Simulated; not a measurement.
# InBi: structure and electronic properties, part 3 of 3

This session takes InBi and sets out to relax cell and atoms and compute bands, density of states and charges.

DFT LDA, scalar-relativistic, plane waves, PAW.

## 4. Electronic structure at the relaxed geometry

The COD entry's cell or inner coordinates are ideal or old and differ from later refinements, so a difference from it is no clean test against experiment.

Input file input.yaml:

```yaml
crystal:
  lattice:
    - [4.8286331575, 0.0, 0.0]
    - [0.0, 4.8286331575, 0.0]
    - [0.0, 0.0, 4.8814248114]
  atoms:
    - { symbol: In, position: [0.0, 0.0, 0.0] }
    - { symbol: In, position: [0.5, 0.5, 0.0] }
    - { symbol: Bi, position: [0.0, 0.5, 0.3936870374] }
    - { symbol: Bi, position: [0.5, 0.0, 0.6063129626] }
basis:
  ecutwfc: 420
kpoints:
  mp_grid: { grid: [8, 8, 10] }
  band_path:
    path:
      - [[0.0, 0.0, 0.0], [0.0, 0.5, 0.0], [0.5, 0.5, 0.0], [0.0, 0.0, 0.0], [0.0, 0.0, 0.5], [0.0, 0.5, 0.5], [0.5, 0.5, 0.5], [0.0, 0.0, 0.5]]
      - [[0.0, 0.5, 0.0], [0.0, 0.5, 0.5]]
      - [[0.5, 0.5, 0.0], [0.5, 0.5, 0.5]]
    npoints: 14
hamiltonian:
  xc: lda
scf:
  occupations: { method: gaussian, width: 0.1 }
  n_extra_bands: 10
output:
  forces: true
  stress: true
  eigenvalues: true
  populations: true
  dos: { projected: true, de: 0.02, nscf_kmesh: { grid: [12, 12, 15] } }
  bader: true
  write_density: true
  write_potential: true
  elf: true
  volumetric_format: npy
```

Started as:

```
$ dft run input.yaml --threads 2 --pin off --max-ram 5120MiB --backend cpu --events-out ev --progress --plain --runs-dir out
```

Log:

```text
Warning: RAYON_NUM_THREADS=2 ignored (pool sized by the plan → 2); use --threads N
scf.n_extra_bands = 10 over 28 filled bands (N_el = 56.0): the run solves 38 bands
Engine: dft, x86_64-unknown-linux-gnu
Pseudopotentials: kind: paw
Pseudopotential: In, paw, valence charge 13, recommended cutoff 420 eV (normal), In.paw
Pseudopotential: Bi, paw, valence charge 15, recommended cutoff 420 eV (normal), Bi.paw
Functional definition: SPW92
  exchange = slater_x
  correlation = pw_c
Crystal: 4 atoms, lattice volume = 113.814 Å³
Basis set: ecut = 420 eV, 2229 PW (Γ)
Bands: 38, of which v1, the nominal top of the filled ones, is band 28 counted from 1 (27 counted from 0)
Symmetry: 16 space group operations
Space group: P4/nmm (ITA 129), of the structure as read, at distance tolerance 4.8e-5 Å
k-points: 90 of 640
Non-local potential: In, projectors of the file, l = 0: 2, l = 1: 2, l = 2: 2, l = 3: 2
Non-local potential: Bi, projectors of the file, l = 0: 2, l = 1: 2, l = 2: 2, l = 3: 2
PAW form: soft (Blöchl's): semilocal exchange-correlation on the pseudo side does not see the compensation charge
PAW frozen core: In, regenerated for the run's functional, and the local potential with it (the file was generated under x = pbe(κ = 0.804, μ = 0.2195149727645171), c = pbe(β = 0.06672455060314922))
PAW frozen core: Bi, regenerated for the run's functional, and the local potential with it (the file was generated under x = pbe(κ = 0.804, μ = 0.2195149727645171), c = pbe(β = 0.06672455060314922))
PAW one-centre angular grid: In, 590 points (default); XC on 64 Gauss nodes
PAW one-centre angular grid: Bi, 590 points (default); XC on 64 Gauss nodes
Initial density: superposition of atomic densities (neutral atoms: chi_scale 0, normalization atom), corrected by the library's trained network
Initial wavefunctions: pseudopotential atomic-orbital guess
Functional: x = slater, c = lda
SCF iter   1: F=—  HF=-35086.099221 eV  |F-HF|=—  |Δ(HF+E_count)|=         —  Δρ=5.76e-3  dr2=2.32e-2  ethr=1.77e-3  ⟨swp⟩=8.0  Hψ=16977  notcnv=0  defer=86
preconditioner: auto → Kerker (q_TF=auto, 2.424 Å⁻¹)  [metal: Δε(μ)=0.018 eV  Ē_g=19.140 eV  σ=0.100 eV  W_gap=0.10  n_scr=26 (ndim 8)  ℏωp=26.0 eV  f_vac=0.000  D(μ)=0.87/eV (n_scr^D=0)]
SCF iter   2: F=—  HF=-35086.092454 eV  |F-HF|=—  |Δ(HF+E_count)|=   6.77e-3  Δρ=2.57e-3  dr2=4.81e-3  ethr=4.14e-5  ⟨swp⟩=2.0  Hψ=5035  notcnv=0  defer=96
SCF iter   3: F=—  HF=-35086.091241 eV  |F-HF|=—  |Δ(HF+E_count)|=   1.21e-3  Δρ=5.34e-4  dr2=4.14e-4  ethr=8.59e-6  ⟨swp⟩=2.0  Hψ=4067  notcnv=0  defer=96
SCF iter   4: F=—  HF=-35086.091181 eV  |F-HF|=—  |Δ(HF+E_count)|=   5.99e-5  Δρ=1.28e-4  dr2=2.78e-5  ethr=7.39e-7  ⟨swp⟩=2.0  Hψ=3852  notcnv=0  defer=96
SCF iter   5: F=—  HF=-35086.091169 eV  |F-HF|=—  |Δ(HF+E_count)|=   1.17e-5  Δρ=3.93e-5  dr2=2.90e-6  ethr=4.97e-8  ⟨swp⟩=2.0  Hψ=4380  notcnv=0  defer=96
SCF iter   6: F=—  HF=-35086.091169 eV  |F-HF|=—  |Δ(HF+E_count)|=   1.92e-7  Δρ=1.02e-5  dr2=1.68e-7  ethr=5.18e-9  ⟨swp⟩=2.8  Hψ=5665  notcnv=0  defer=96
SCF iter   7: F=-35086.091169 eV  HF=-35086.091169 eV  |F-HF|=3.22e-9  |Δ(HF+E_count)|=   1.23e-8  Δρ=2.62e-6  dr2=7.91e-9  ethr=1.79e-10  ⟨swp⟩=14.1  Hψ=24312  notcnv=0
SCF 1 converged in 7 iterations: F = -35086.091169 eV  dr2 = 7.91e-9
NSCF: frozen V_eff on 129 k-points
NSCF: frozen V_eff on 224 k-points
SCF converged after 7 iterations
Free energy (F): -35086.091169 eV
Harris-Foulkes:  -35086.091169 eV  (|F-HF|=3.22e-9)
Internal energy: -35086.086847 eV  (E = F + TS)
E sigma→0 (E₀):  -35086.089008 eV
Entropy (-TS):   -0.004322 eV (-1.080 meV/atom)
Fermi energy:    10.668445 eV
--- Per-component energies (eV) ---
  E_band       = -222.764413
  E_kinetic    = 1094.000849
  E_local      = -5053.116232  (includes V_loc(G=0)·N_el)
  E_nonlocal   = 1865.202481
  E_hartree    = 1771.436976
  E_xc         = -730.624574
  E_vxc        = -494.469771  (∫ρ·V_xc dr)
  E_paw        = -28731.844958  (= ΣΔE_a)
  E_vpaw       = -1177.252520  (= ΣTr[D̂ρ^β])
  E_aug_tail   = -0.001001  (compensation charges beyond the density's cutoff)
  E_ewald      = -5301.699692
  E_core_change = 0.559303  (= ΣΔE_core)
  E_smearing   = -0.004322  (= −TS)
  E_closure    = 0.000000  (closes the sum)
  Σ components = -35086.091169   (vs F -35086.091169, Δ=0.00e0)
--- Forces (eV/Å), atoms counted from 1 ---
  atom   1  In     0.00000000     0.00000000     0.00000000
  atom   2  In     0.00000000     0.00000000    -0.00000000
  atom   3  Bi     0.00000000     0.00000000    -0.00211437
  atom   4  Bi     0.00000000     0.00000000     0.00211437
  max |Σ_I F_I| component: 1.04e-17 eV/Å
--- Stress (GPa, compression-positive) ---
       -0.003171       0.000000       0.000000
        0.000000      -0.003171       0.000000
        0.000000       0.000000       0.006468
  P = ⅓ Tr σ = 0.0000 GPa (0.000 kbar)
--- Band table (eV; the first three rows and the last of 90) ---
  k-point 0: bands = ["-11.9652", "-11.9397", "-11.8953", "-11.8953", "-11.8946", "-11.8946", "-11.8909", "-11.8697", "-11.8684", "-11.8147", "-3.9462", "-3.9403", "-3.8244", "-3.7973", "-3.7973", "-3.7043", "-3.7043", "-3.6642", "-3.6576", "-3.5411", "-1.8792", "1.0325", "5.7777", "7.1903", "7.1903", "7.9995", "8.3032", "11.4290", "11.9190", "11.9190", "13.6512", "13.6512", "14.0952", "14.5272", "16.8648", "16.8648", "16.9272", "17.0718"]
  k-point 1: bands = ["-11.9651", "-11.9395", "-11.8953", "-11.8953", "-11.8946", "-11.8946", "-11.8905", "-11.8693", "-11.8685", "-11.8149", "-3.9463", "-3.9404", "-3.8228", "-3.7993", "-3.7993", "-3.7050", "-3.7050", "-3.6632", "-3.6576", "-3.5411", "-1.8323", "0.9776", "5.4882", "7.2655", "7.2655", "8.0330", "8.7493", "11.2184", "11.7460", "11.7460", "13.5988", "13.5988", "13.7134", "14.8171", "17.1234", "17.1234", "17.1275", "17.4182"]
  k-point 2: bands = ["-11.9647", "-11.9389", "-11.8954", "-11.8954", "-11.8946", "-11.8946", "-11.8894", "-11.8688", "-11.8682", "-11.8151", "-3.9464", "-3.9404", "-3.8189", "-3.8044", "-3.8044", "-3.7067", "-3.7067", "-3.6609", "-3.6577", "-3.5411", "-1.6969", "0.8146", "4.9770", "7.4880", "7.4880", "8.1271", "9.6495", "10.8755", "11.2391", "11.2391", "12.9972", "13.6357", "13.6357", "15.4078", "17.1427", "17.3507", "17.3507", "17.5449"]
  k-point 89: bands = ["-11.9150", "-11.9150", "-11.8994", "-11.8994", "-11.8968", "-11.8968", "-11.8950", "-11.8950", "-11.8514", "-11.8514", "-3.9244", "-3.9244", "-3.8549", "-3.8549", "-3.7438", "-3.7438", "-3.6924", "-3.6924", "-3.6319", "-3.6319", "0.1915", "0.1915", "5.5901", "5.5901", "6.2551", "6.2551", "6.7761", "6.7761", "15.2230", "15.2230", "16.3603", "16.3603", "17.6234", "17.6234", "17.9500", "17.9500", "19.5520", "19.5520"]
--- Löwdin populations: 4 sites ---
  site symbol       q [e]
     0     In     13.0615
     1     In     13.0615
     2     Bi     14.8804
     3     Bi     14.8804
  spilling = 0.002074 (of n_electrons = 56.000000)
--- Bader charges: 4 sites ---
  site symbol  charge [e]  shift [e]
     0     In      0.1549     0.0000
     1     In      0.1549     0.0000
     2     Bi     -0.1549     0.0000
     3     Bi     -0.1549     0.0000
  estimated error of the sums over rays = 3.1e-4 e
```

It took 96 s on 2 threads of Intel Xeon at 2.50GHz (Skylake/Cascade Lake), shared host; peak memory 0.81 GiB.

By site:

| atom | Löwdin electrons | Bader charge (e) | Bader volume (Å³) |
| --- | --- | --- | --- |
| In1 | 13.06 | +0.15 | 25.2 |
| In2 | 13.06 | +0.15 | 25.2 |
| Bi3 | 14.88 | -0.15 | 31.7 |
| Bi4 | 14.88 | -0.15 | 31.7 |

From bands.tsv, the levels nearest the Fermi level at the path's corners, in eV from the Fermi level:

```tsv
point	band 25	band 26	band 27	band 28	band 29	band 30	band 31	band 32
Γ	-3.48	-2.67	-2.37	0.76	1.25	1.25	2.98	2.98
X	-2.15	-2.15	-1.69	-1.69	1.20	1.20	2.96	2.96
M	-1.34	-1.34	0.02	0.02	0.36	0.36	0.59	0.59
Γ	-3.48	-2.67	-2.37	0.76	1.25	1.25	2.98	2.98
Z	-2.01	-2.01	-1.28	-1.28	-0.98	1.03	2.70	3.74
R	-1.20	-1.20	-0.89	-0.89	0.04	0.04	1.92	1.92
A	-4.41	-4.41	-3.89	-3.89	4.55	4.55	5.69	5.69
Z	-2.01	-2.01	-1.28	-1.28	-0.98	1.03	2.70	3.74
X	-2.15	-2.15	-1.69	-1.69	1.20	1.20	2.96	2.96
R	-1.20	-1.20	-0.89	-0.89	0.04	0.04	1.92	1.92
M	-1.34	-1.34	0.02	0.02	0.36	0.36	0.59	0.59
A	-4.41	-4.41	-3.89	-3.89	4.55	4.55	5.69	5.69
```

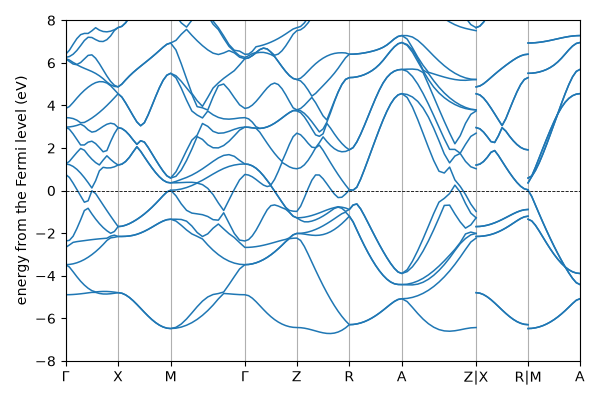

Bands along the path. Deeper bands lie below the window drawn.

Counts of states by energy window (eV from the Fermi level), total and by projection:

```csv
from,to,total,In 5s,In 5p,Bi 6p
-8,-7,0.00,0.00,0.00,0.00
-7,-6,0.86,0.35,0.09,0.32
-6,-5,2.14,1.00,0.24,0.70
-5,-4,0.91,0.38,0.17,0.28
-4,-3,1.16,0.12,0.39,0.62
-3,-2,2.29,0.19,0.68,1.32
-2,-1,2.51,0.31,0.58,1.47
-1,0,2.13,0.22,0.57,1.21
0,1,1.40,0.29,0.34,0.68
1,2,2.16,0.35,0.69,0.93
2,3,2.79,0.20,1.21,1.11
3,4,2.84,0.12,1.45,0.98
4,5,2.45,0.08,1.26,0.79
5,6,2.06,0.05,1.15,0.52
```

A further 44 or so states lie below the table's range.

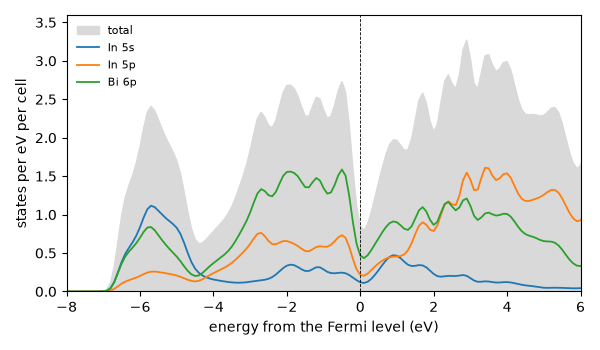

Total and projected density of states, smoothed over about 0.40 eV.

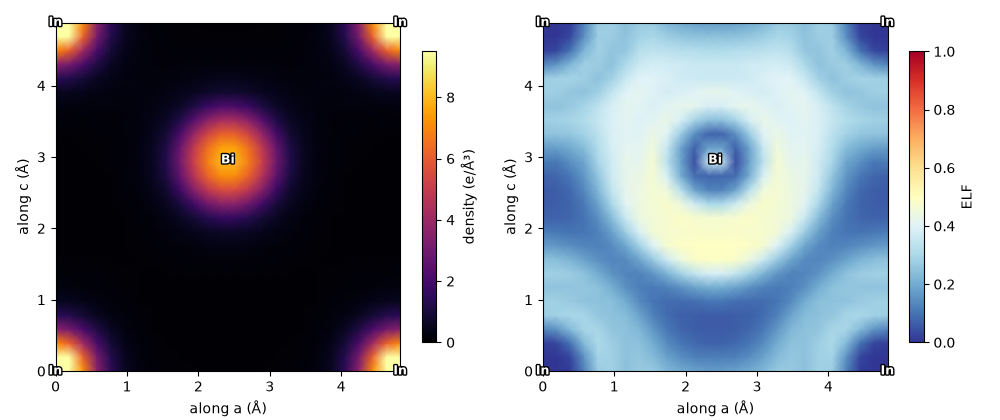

Density (left) and ELF (right) in a lattice plane of the grid's cell (edges 4.83 and 4.88 Å, at 0.000 of the third edge), which holds In and Bi. Only atoms in the plane are labelled; the density scale stops at 9.50 e/Å³. Both are smooth fields of the valence electrons: close to the nuclei they are not physical.

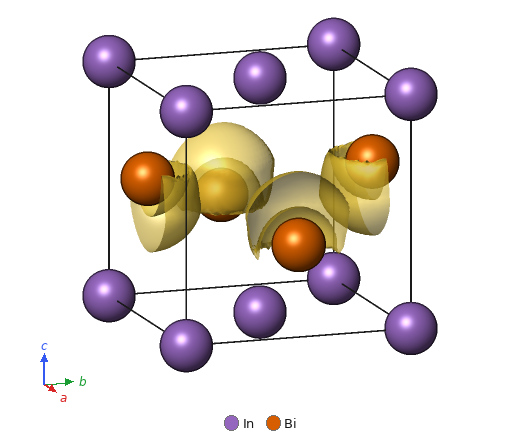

Surface of ELF = 0.44, drawn in one cell.

The highest ELF values outside the cores: 0.50 beside Bi, off the lines to its neighbours, 1.2 Å from Bi.

## 5. Outcome

What follows sums up all 3 parts. Changes of volume or cell count from the first structure of part 1.

| quantity | value |
| --- | --- |
| relaxed cell | a = 4.829 Å, b = 4.829 Å, c = 4.881 Å, α = 90.00°, β = 90.00°, γ = 90.00° |
| space group (0.01 Å) | P4/nmm (No. 129) |
| volume | 28.45 Å³/atom |
| formation energy (elements from runs with the same settings, not shown) | -0.01 eV/atom |
| gap | none (metal) |
| states at the Fermi level | 0.52 per eV per cell |
| Bader charges | In +0.15, Bi -0.15 e |

What this shows: The cell shrank by 4.4 % in volume on relaxing. The shape changed too: the edges of the input's cell moved by -2.6, -2.6, +0.9 %. Against the measured lattice constant a of InBi, 5.01 Å (quoted in “A topological material in the III-V family: heteroepitaxial InBi on InAs”, 2018, arxiv:1806.03061), the calculated 4.829 Å is off by -3.6 %. A measured lattice constant c of InBi is 4.776 Å (“Extremely large magnetoresistance induced by hidden three-dimensional Dirac bands in nonmagnetic semimetal InBi”, 2018, arxiv:1811.09383); the calculated 4.881 Å misses it by +2.2 %. That is the cell relaxed with LDA, without thermal expansion or zero-point motion. It comes out metallic. Of the projected weight within 0.25 eV of the Fermi level, the largest part is Bi 6p (56 %) and In 5p (26 %). Bader charges reach 0.2 e, so charge transfer in this metal is small. Spin-orbit coupling is left out, which matters for the bands of Bi.
